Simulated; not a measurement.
# Relaxation around an H interstitial in Rb₂SiF₆

An H interstitial in Rb₂SiF₆, a crystal with space group Fm3̄m: charge state −1, in a supercell of 73 atoms. The atoms were relaxed with PBEsol.

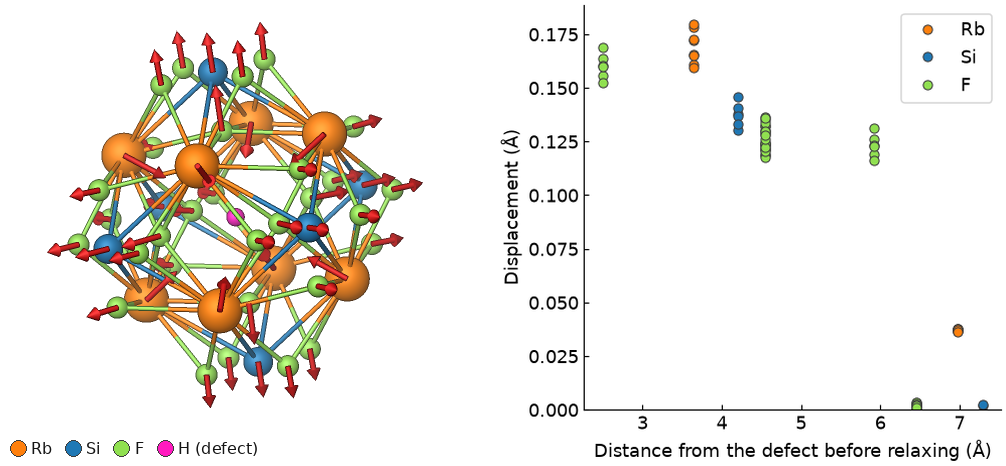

Left: the surroundings of the defect before relaxing, with arrows 8 times as long as the displacements. Right: how far each other atom moves.

The nearest neighbours of the H atom are six F. Their distance from it grows from 2.50 to 2.66 Å on average. The largest displacement of another atom is 0.18 Å; beyond 6.0 Å, half the shortest distance between a defect and its periodic image, no atom moves by more than 0.04 Å.

The run (relaxation of atoms, PBEsol, Rb16Si8HF48, 73 atoms, charge -1, k-mesh 1×1×1, cutoff 420 eV) took 36 s on 4 threads of Arm Neoverse V2, shared host.
